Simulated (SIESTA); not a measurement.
**Energy of CaO along an even scaling of the cell**

System: CaO (2 atoms in the cell).
Method: Kohn-Sham DFT of a periodic cell, revPBE, PseudoDojo 0.4 standard, converted to PSML, no spin polarisation (SIESTA 5.4.2).

The 7 runs differ only in the geometry, by an even scaling of the cell at fixed fractional positions. The structure was made by swapping elements on the sites of another compound; it need not be a known phase.

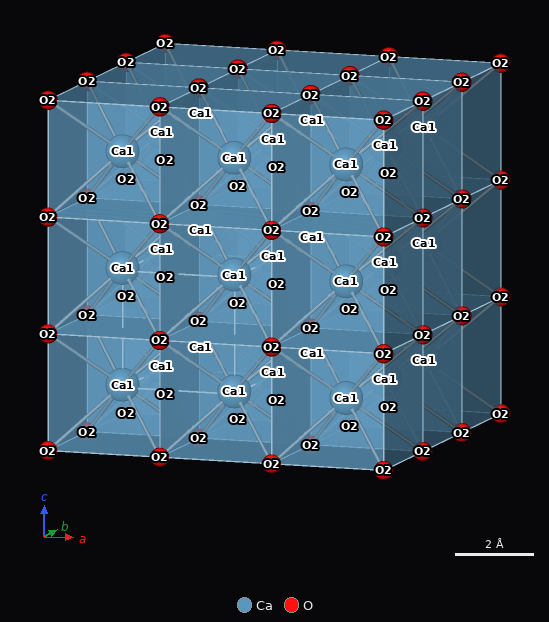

Figure 1. The structure of run 4 (polyhedral view of the cell of the calculation, repeated 2 × 2 × 3, seen slightly off an axis; polyhedra are completed across the faces of the cell; atoms are numbered from 1 in the order of the input).

## Input of run 4
```
SystemName                      CaO
SystemLabel                     CaO
NumberOfSpecies                 2
NumberOfAtoms                   2
%block ChemicalSpeciesLabel
  1  20 Ca
  2   8 O
%endblock ChemicalSpeciesLabel

LatticeConstant                 1.0 Ang
%block LatticeVectors
     3.0764151800     0.0000000000     0.0000000000
     0.0000000000     3.0764151800     0.0000000000
     0.0000000000     0.0000000000     3.0764151800
%endblock LatticeVectors
AtomicCoordinatesFormat         Ang
%block AtomicCoordinatesAndAtomicSpecies
    -0.0121764513     0.0178585901     0.0711697888  1
     1.5417393146     1.5973424426     1.5694793503  2
%endblock AtomicCoordinatesAndAtomicSpecies

%block kgrid.MonkhorstPack
    9   0   0  0.0
    0   9   0  0.0
    0   0   9  0.0
%endblock kgrid.MonkhorstPack
XC.Functional                   GGA
XC.Authors                      revPBE
PAO.BasisSize                   DZP
PAO.EnergyShift                 0.002 Ry
Mesh.Cutoff                     800 Ry
OccupationFunction              FD
ElectronicTemperature           0.05 eV
MaxSCFIterations                120
SCF.MustConverge                false
SCF.Mixer.Method                Pulay
SCF.Mixer.Weight                0.25
SCF.Mixer.History               8
SCF.DM.Tolerance                5.0e-05
SCF.H.Tolerance                 1.0e-03 eV
WriteForces                     true
Charge.Mulliken                 end
%block PAO.Basis
  Ca 4
  n=3 0 1
    3.655
  n=4 0 2
    9.500 0.000
  n=3 1 1
    4.231
  n=4 1 1
    9.500
%endblock PAO.Basis
```

Command:
```bash
siesta CaO.fdf > CaO.out 2>&1
```

Run 6 differs from it as follows:
```diff
-     3.0764151800     0.0000000000     0.0000000000
-     0.0000000000     3.0764151800     0.0000000000
-     0.0000000000     0.0000000000     3.0764151800
+     3.1168989697     0.0000000000     0.0000000000
+     0.0000000000     3.1168989697     0.0000000000
+     0.0000000000     0.0000000000     3.1168989697
-    -0.0121764513     0.0178585901     0.0711697888  1
-     1.5417393146     1.5973424426     1.5694793503  2
+    -0.0123366861     0.0180935985     0.0721063408  1
+     1.5620276849     1.6183625168     1.5901327629  2
```

## Results, with one run withheld

```tsv
run	volume per atom (Å³)	free energy per atom, from the lowest run given (meV)	pressure (GPa)	gap on the mesh (eV)
1	13.685	10.79	5.11	3.28
2	13.976	3.56	2.92	3.09
3	14.267	0.08	0.95	2.91
4	14.558	0.00	−0.85	2.74
5	14.849	3.09	−2.50	2.57
6	15.140	?	?	?
7	15.432	17.42	−5.30	2.27
```

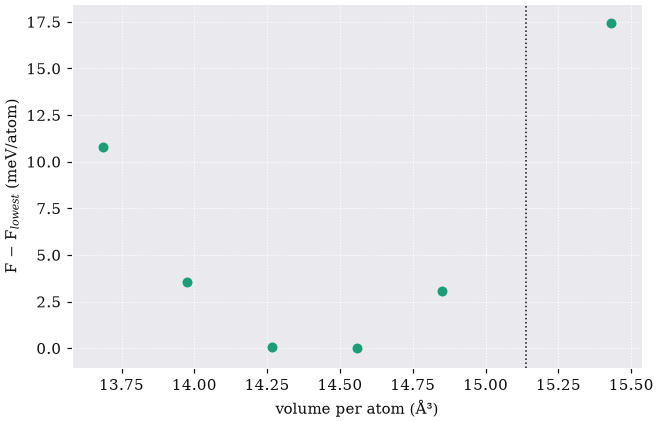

Figure 2. Free energy per atom of the runs given; the dotted line marks run 6.

Estimate the energy of run 6 from the others.

A cubic polynomial in V^(−2/3) (the Birch–Murnaghan form), fitted to the 6 runs given, misses them by at most 0.02 meV per atom. With x = V^(−2/3) − 0.16862 Å⁻², it reads F = −0.34512 − 128.16 x + 3.1525e+05 x² − 2.2075e+05 x³ (meV per atom). At run 6 it gives 8.95 meV per atom, and the run itself gives 8.98. The slope of the fit gives a pressure −dF/dV of −3.96 GPa there, and the run prints −3.96 GPa. The fit has its minimum at 14.416 Å³ per atom, where V d²F/dV² gives 88.7 GPa. Cell shape and fractional positions are held, so this is the stiffness under even scaling; the relaxed bulk modulus wasn't computed. The gap on the mesh goes, without turning, from 3.28 eV in run 1 to 2.27 eV in run 7; run 6 has 2.42 eV. These are gaps of this functional on this mesh, which can miss the band edges; they aren't the measured gap.

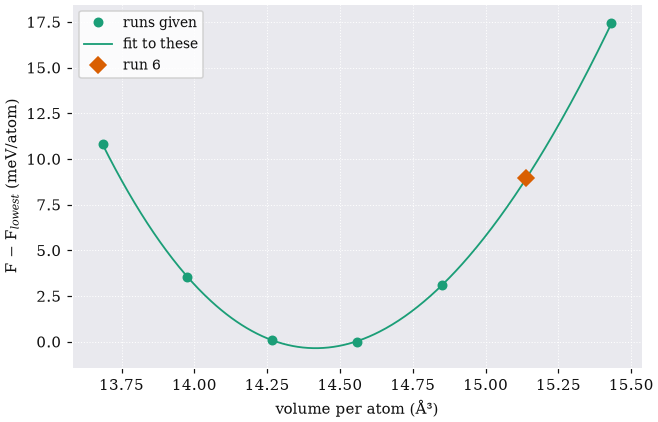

Figure 3. The fit and the withheld run.

## Some lines of the output (run 6)
```
[...]
outcell: Cell volume (Ang**3)        :     30.2809
stepf: Fermi-Dirac step function
siesta: Etot    =     -1501.652147
siesta: FreeEng =     -1501.652147
        iscf     Eharris(eV)        E_KS(eV)     FreeEng(eV)     dDmax    Ef(eV) dHmax(eV)
siesta: E_KS(eV) =            -1505.1685
siesta: E_KS - E_eggbox =     -1505.1685
siesta: Etot    =     -1505.168494
siesta: FreeEng =     -1505.168494
siesta:         Fermi =      -6.404621
siesta: Cell volume =         30.280858 Ang**3
    Orbital volume contribution        =           1.997646 eV
```

Notes on the run: xc_check: WARNING: Pseudopotential generated with GGA PBE functional. With a small basis of atomic orbitals these values can differ much from converged plane-wave results.

Time and hardware: 7 timed runs behind this (revPBE single point; inputs of 2 atoms) needed 32 to 38 s of wall time each (median 34 s), on one thread of Arm Neoverse V1. The hosts were shared, so the times are rough.
